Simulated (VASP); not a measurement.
# CrSBr: the relaxed cell at several levels, part 2 of 9

Wanted: equilibrium cells of CrSBr at many levels, with their cost. The start is a computed cell from the Materials Project.

VASP 6.6.1, plane waves and PAW; the level of theory is named at each step.

So far. Step 2 (Magnetic order: ferromagnetic): The run ends ferromagnetic with a largest moment of 3.12 μB, and the mesh shows a gap of 0.78 eV.

## (3) Magnetic order: antiferromagnetic within the cell

This step: LDA, DFT+U (Cr d 4 eV), spin-polarised from an antiferromagnetic start; plane waves and PAW (Cr_pv, S, Br) (VASP 6.6.1).

Next, a pattern with opposite moments.

The input, INCAR:

```
SYSTEM = CrSBr
PREC = Accurate
ENCUT = 400
EDIFF = 1E-06
NELM = 100
ISMEAR = -1
SIGMA = 0.05
LREAL = .FALSE.
ALGO = Normal
GGA = CA
NBANDS = 34
ISPIN = 2
MAGMOM = 3 -3 0 0 0 0
LDAU = .TRUE.
LDAUTYPE = 2
LDAUL = 2 -1 -1
LDAUU = 4 0 0
LDAUJ = 0 0 0
LDAUPRINT = 1
LASPH = .TRUE.
LMAXMIX = 4
LORBIT = 11
LWAVE = .FALSE.
LCHARG = .FALSE.
KPAR = 8
ISIF = 2
```

The input, POSCAR:

```
CrSBr
1.0
    3.5404561400      0.0000000000      0.0000000000
    0.0000000000      4.7554718500      0.0000000000
    0.0000000000      0.0000000000      8.3940423500
Cr S Br
2 2 2
Direct
    0.5000000000      0.0000000000      0.8787434000
    0.0000000000      0.5000000000      0.1212566000
    0.5000000000      0.5000000000      0.9295014300
    0.0000000000      0.0000000000      0.0704985700
    0.0000000000      0.0000000000      0.6659578600
    0.5000000000      0.5000000000      0.3340421400
```

The input, KPOINTS:

```
Automatic mesh
0
Gamma
6 5 3
0 0 0
```

The projector-augmented-wave data sets are Cr_pv, S and Br (PBE family, release 64).

Launch:

```sh
$ mpirun -np 8 vasp_std
```

The log of the run:

```text
[banner, memory and clock lines left out]
running    8 mpi-ranks, on    1 nodes
 distrk:  each k-point on    1 cores,    8 groups
 distr:  one band on    1 cores,    1 groups

 POSCAR found type information on POSCAR CrS Br
 POSCAR found :  3 types and       6 ions
 [... a notice as in an earlier step ...]

 [... a notice as in an earlier step ...]

 LDA part: xc-table for (Slater(with rela. corr.)+CA(PZ))
 , standard interpolation
 POSCAR, INCAR and KPOINTS ok, starting setup
 FFT: planning ... GRIDC
 FFT: planning ... GRID_SOFT
 FFT: planning ... GRID
 WAVECAR not read
 entering main loop
       N       E                     dE             d eps       ncg     rms          rms(c)
DAV:   1     0.412000339969E+03    0.41200E+03   -0.22036E+04  3648   0.113E+03
DAV:   2     0.385423195687E+01   -0.40815E+03   -0.38822E+03  3588   0.323E+02
DAV:   3    -0.338989554486E+02   -0.37753E+02   -0.36920E+02  4030   0.973E+01
DAV:   4    -0.349320901082E+02   -0.10331E+01   -0.10295E+01  3904   0.161E+01
DAV:   5    -0.349575849085E+02   -0.25495E-01   -0.25485E-01  4542   0.256E+00    0.201E+01
DAV:   6    -0.347766771812E+02    0.18091E+00   -0.45629E+01  3670   0.540E+01    0.205E+01
DAV:   7    -0.333011867597E+02    0.14755E+01   -0.99073E+00  3818   0.378E+01    0.736E+00
DAV:   8    -0.334616689471E+02   -0.16048E+00   -0.11986E+00  3460   0.500E+00    0.405E+00
DAV:   9    -0.334560190410E+02    0.56499E-02   -0.13101E-01  4206   0.439E+00    0.109E+00
DAV:  10    -0.334633229987E+02   -0.73040E-02   -0.49646E-02  3684   0.157E+00    0.321E-01
DAV:  11    -0.334642879729E+02   -0.96497E-03   -0.15102E-03  4392   0.269E-01    0.157E-01
DAV:  12    -0.334644468498E+02   -0.15888E-03   -0.36091E-04  4016   0.168E-01    0.858E-02
DAV:  13    -0.334644795067E+02   -0.32657E-04   -0.11312E-04  3940   0.855E-02    0.418E-02
DAV:  14    -0.334644893829E+02   -0.98762E-05   -0.20425E-05  3758   0.338E-02    0.183E-02
DAV:  15    -0.334644908506E+02   -0.14677E-05   -0.33953E-06  3642   0.100E-02    0.908E-03
DAV:  16    -0.334644911154E+02   -0.26479E-06   -0.10185E-06  2366   0.103E-02
   1 F= -.33464491E+02 E0= -.33464483E+02  d E =-.164060E-04  mag=     0.0000
```

Run time: 11 s. Hardware: 8 MPI ranks of Intel Xeon 6975P-C (Granite Rapids), shared host; peak memory 2.2 GiB; 70 s of CPU time.

From OUTCAR (step 3):

```text
 Found     24 irreducible k-points:

   k-points           NKPTS =     24   k-points in BZ     NKDIM =     24   number of bands    NBANDS=     34

   NELECT =      50.0000    total number of electrons

atom =   1  type =  1  l = 2

 onsite density matrix

spin component  1

  0.9230  0.0000  0.0000  0.0000  0.0000
  0.0000  0.9179  0.0000  0.0000  0.0000
  0.0000  0.0000  0.7850  0.0000 -0.2301
  0.0000  0.0000  0.0000  0.3982  0.0000
  0.0000  0.0000 -0.2301  0.0000  0.5266

spin component  2

  0.0346  0.0000  0.0000  0.0000  0.0000
  0.0000  0.0374  0.0000  0.0000  0.0000
  0.0000  0.0000  0.0729  0.0000  0.0634
  0.0000  0.0000  0.0000  0.2116  0.0000
  0.0000  0.0000  0.0634  0.0000  0.1526

 occupancies and eigenvectors

  o =  0.0346  v =  0.0000  0.0000  0.0000  0.0000  0.0000  1.0000  0.0000  0.0000  0.0000  0.0000      0.0000  0.0000  0.0000  0.0000  0.0000  0.0000  0.0000  0.0000  0.0000  0.0000
  o =  0.0374  v =  0.0000  0.0000  0.0000  0.0000  0.0000  0.0000  1.0000  0.0000  0.0000  0.0000      0.0000  0.0000  0.0000  0.0000  0.0000  0.0000  0.0000  0.0000  0.0000  0.0000
  o =  0.0378  v =  0.0000  0.0000  0.0000  0.0000  0.0000  0.0000  0.0000 -0.8752  0.0000  0.4837      0.0000  0.0000  0.0000  0.0000  0.0000  0.0000  0.0000  0.0000  0.0000  0.0000
  o =  0.1876  v =  0.0000  0.0000  0.0000  0.0000  0.0000  0.0000  0.0000 -0.4837  0.0000 -0.8752      0.0000  0.0000  0.0000  0.0000  0.0000  0.0000  0.0000  0.0000  0.0000  0.0000
  o =  0.2116  v =  0.0000  0.0000  0.0000  0.0000  0.0000  0.0000  0.0000  0.0000 -1.0000  0.0000      0.0000  0.0000  0.0000  0.0000  0.0000  0.0000  0.0000  0.0000  0.0000  0.0000
  o =  0.3919  v =  0.0000  0.0000 -0.5052  0.0000 -0.8630  0.0000  0.0000  0.0000  0.0000  0.0000      0.0000  0.0000  0.0000  0.0000  0.0000  0.0000  0.0000  0.0000  0.0000  0.0000
  o =  0.3982  v =  0.0000  0.0000  0.0000  1.0000  0.0000  0.0000  0.0000  0.0000  0.0000  0.0000      0.0000  0.0000  0.0000  0.0000  0.0000  0.0000  0.0000  0.0000  0.0000  0.0000
  o =  0.9179  v =  0.0000  1.0000  0.0000  0.0000  0.0000  0.0000  0.0000  0.0000  0.0000  0.0000      0.0000  0.0000  0.0000  0.0000  0.0000  0.0000  0.0000  0.0000  0.0000  0.0000
  o =  0.9197  v =  0.0000  0.0000 -0.8630  0.0000  0.5052  0.0000  0.0000  0.0000  0.0000  0.0000      0.0000  0.0000  0.0000  0.0000  0.0000  0.0000  0.0000  0.0000  0.0000  0.0000
  o =  0.9230  v =  1.0000  0.0000  0.0000  0.0000  0.0000  0.0000  0.0000  0.0000  0.0000  0.0000      0.0000  0.0000  0.0000  0.0000  0.0000  0.0000  0.0000  0.0000  0.0000  0.0000

atom =   2  type =  1  l = 2

 onsite density matrix

spin component  1

spin component  2

 occupancies and eigenvectors

  o =  0.0346  v =  1.0000  0.0000  0.0000  0.0000  0.0000  0.0000  0.0000  0.0000  0.0000  0.0000      0.0000  0.0000  0.0000  0.0000  0.0000  0.0000  0.0000  0.0000  0.0000  0.0000
  o =  0.0374  v =  0.0000  1.0000  0.0000  0.0000  0.0000  0.0000  0.0000  0.0000  0.0000  0.0000      0.0000  0.0000  0.0000  0.0000  0.0000  0.0000  0.0000  0.0000  0.0000  0.0000
  o =  0.0378  v =  0.0000  0.0000 -0.8752  0.0000  0.4837  0.0000  0.0000  0.0000  0.0000  0.0000      0.0000  0.0000  0.0000  0.0000  0.0000  0.0000  0.0000  0.0000  0.0000  0.0000
  o =  0.1876  v =  0.0000  0.0000 -0.4837  0.0000 -0.8752  0.0000  0.0000  0.0000  0.0000  0.0000      0.0000  0.0000  0.0000  0.0000  0.0000  0.0000  0.0000  0.0000  0.0000  0.0000
  o =  0.2116  v =  0.0000  0.0000  0.0000 -1.0000  0.0000  0.0000  0.0000  0.0000  0.0000  0.0000      0.0000  0.0000  0.0000  0.0000  0.0000  0.0000  0.0000  0.0000  0.0000  0.0000
  o =  0.3919  v =  0.0000  0.0000  0.0000  0.0000  0.0000  0.0000  0.0000 -0.5052  0.0000 -0.8630      0.0000  0.0000  0.0000  0.0000  0.0000  0.0000  0.0000  0.0000  0.0000  0.0000
  o =  0.3982  v =  0.0000  0.0000  0.0000  0.0000  0.0000  0.0000  0.0000  0.0000  1.0000  0.0000      0.0000  0.0000  0.0000  0.0000  0.0000  0.0000  0.0000  0.0000  0.0000  0.0000
  o =  0.9179  v =  0.0000  0.0000  0.0000  0.0000  0.0000  0.0000  1.0000  0.0000  0.0000  0.0000      0.0000  0.0000  0.0000  0.0000  0.0000  0.0000  0.0000  0.0000  0.0000  0.0000
  o =  0.9197  v =  0.0000  0.0000  0.0000  0.0000  0.0000  0.0000  0.0000 -0.8630  0.0000  0.5052      0.0000  0.0000  0.0000  0.0000  0.0000  0.0000  0.0000  0.0000  0.0000  0.0000
  o =  0.9230  v =  0.0000  0.0000  0.0000  0.0000  0.0000  1.0000  0.0000  0.0000  0.0000  0.0000      0.0000  0.0000  0.0000  0.0000  0.0000  0.0000  0.0000  0.0000  0.0000  0.0000

 E-fermi :   2.6023

 spin component 1
 k-point     1 :       0.0000    0.0000    0.0000
  band No.  band energies     occupation
    ...
     21       0.6790      1.00000
     22       1.2842      1.00000
     23       1.6190      1.00000
     24       2.1258      0.99993
     25       2.2115      0.99960
     26       3.0720      0.00008
     27       4.5928      0.00000
     28       4.8917      0.00000
     29       5.4322      0.00000
     30       5.4576      0.00000
    ...

 k-point     2 :       0.1667    0.0000    0.0000
  band No.  band energies     occupation
    ...
     21       0.4491      1.00000
     22       1.1607      1.00000
     23       1.4210      1.00000
     24       1.6167      1.00000
     25       2.0423      0.99999
     26       3.1536      0.00002
     27       4.1486      0.00000
     28       5.3549      0.00000
     29       5.3745      0.00000
     30       5.5275      0.00000
    ...

 k-point     3 :       0.3333    0.0000    0.0000
  band No.  band energies     occupation
    ...
     21       0.6734      1.00000
     22       0.8971      1.00000
     23       0.8977      1.00000
     24       1.1156      1.00000
     25       1.7031      1.00000
     26       3.1241      0.00003
     27       4.2145      0.00000
     28       5.3334      0.00000
     29       5.4506      0.00000
     30       5.4612      0.00000
    ...

 k-point     4 :       0.5000    0.0000    0.0000
  band No.  band energies     occupation
    ...
     21       0.5165      1.00000
     22       0.5781      1.00000
     23       0.6578      1.00000
     24       1.0082      1.00000
     25       1.5000      1.00000
     26       3.0803      0.00007
     27       4.4617      0.00000
     28       5.2349      0.00000
     29       5.3380      0.00000
     30       5.3681      0.00000
    ...

  Total       -2.0990465     -1.1488305     -1.7036134      0.0000000      0.0000000      0.0000000
  in kB      -23.7962575    -13.0239444    -19.3133516      0.0000000      0.0000000      0.0000000
  external PRESSURE =     -18.7111845 kB  Pullay stress =       0.0000000 kB

 POSITION                                       TOTAL-FORCE (eV/Angst)
 -----------------------------------------------------------------------------------
      1.77023      0.00000      7.37621         0.000000      0.000000     -0.202867
      0.00000      2.37774      1.01783         0.000000      0.000000      0.202867
      1.77023      2.37774      7.80227         0.000000      0.000000      0.023335
      0.00000      0.00000      0.59177         0.000000      0.000000     -0.023335
      0.00000      0.00000      5.59008         0.000000      0.000000      0.179881
      1.77023      2.37774      2.80396         0.000000      0.000000     -0.179881
 -----------------------------------------------------------------------------------
    total drift:                                0.000000      0.000000      0.000000

  FREE ENERGIE OF THE ION-ELECTRON SYSTEM (eV)
  ---------------------------------------------------
  free  energy   TOTEN  =       -33.4644911154 eV

  energy  without entropy=      -33.4644747093  energy(sigma->0) =      -33.46448291

 total charge
# of ion       s       p       d       tot
------------------------------------------
    1        0.265   6.281   4.034  10.580
    2        0.265   6.281   4.034  10.580
    3        1.320   2.402   0.000   3.723
    4        1.320   2.402   0.000   3.723
    5        1.606   3.211   0.019   4.836
    6        1.606   3.211   0.019   4.836
--------------------------------------------------
tot          6.383  23.788   8.107  38.278

 magnetization (x)
# of ion       s       p       d       tot
------------------------------------------
    1        0.016   0.020   3.034   3.069
    2       -0.016  -0.020  -3.034  -3.069
    3       -0.002   0.029   0.000   0.027
    4        0.002  -0.029   0.000  -0.027
    5       -0.001  -0.040   0.004  -0.036
    6        0.001   0.040  -0.004   0.036
--------------------------------------------------
tot          0.000   0.000  -0.000  -0.000

[... 8 parts as in an earlier step ...]

[... 4 further parts left out ...]
```

This step gave:

```yaml
bands: 34
free_energy_toten: -33.46 eV
fermi_energy: 2.602 eV
pressure: -1.871 GPa
conduction_bottom_at_k: 0, 0, 0.3333
gap_on_the_k_mesh: 0.8504 eV
least_direct_gap_on_the_k_mesh: 0.8605 eV
```

Spin moment in the PAW sphere by atom:

```
atom  spin moment in the PAW sphere (μB)
 Cr1                                3.07
 Cr2                               -3.07
  S3                                0.03
  S4                               -0.03
 Br5                               -0.04
 Br6                                0.04
```

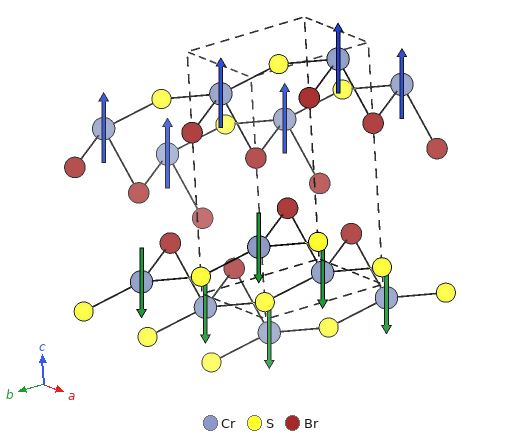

Spin moment in the PAW sphere as arrows, the longest 3.07 μB. Up and down stand for the sign. Arrows give size and sign along the axis of quantisation, drawn up and down the page. The two directions have two colours. 2×2×1 cells are drawn. Some periodic images of atoms are drawn too.

Force by atom:

```
atom  x (eV/Å)  y (eV/Å)  z (eV/Å)   size
 Cr1     0.000     0.000    -0.203  0.203
 Cr2     0.000     0.000     0.203  0.203
  S3     0.000     0.000     0.023  0.023
  S4     0.000     0.000    -0.023  0.023
 Br5     0.000     0.000     0.180  0.180
 Br6     0.000     0.000    -0.180  0.180
```

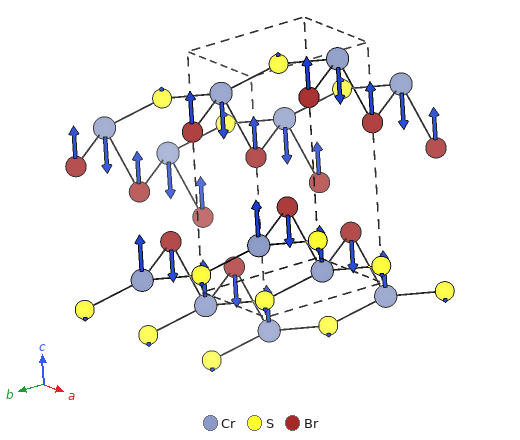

Force as arrows, the longest 0.203 eV/Å. 2×2×1 cells are drawn. Some periodic images of atoms are drawn too.

The energy lies +17.7 meV an atom from the first pattern. The run ends antiferromagnetic with a largest moment of 3.07 μB, and the mesh shows a gap of 0.85 eV.

[end of part 2 of 9]

[Lines on the potential files, build, host, timing and source positions are cut from VASP's logs without a mark.]

[Logs are printed without paths, hosts, clocks, repeated set-up lines and the standing remarks that a program may print on its own settings, such as how far it seeks lower states.]

[Hosts, paths, dates, database ids (printed as entryN), source tags and the programs' standing remarks are cut or masked in the printed files.]

[A measured line is paired with the nearest computed mode of its activity, which favours agreement.]

[In band tables of VASP the shares of atoms and orbitals are scaled to a sum of 1 inside the atoms' spheres.]
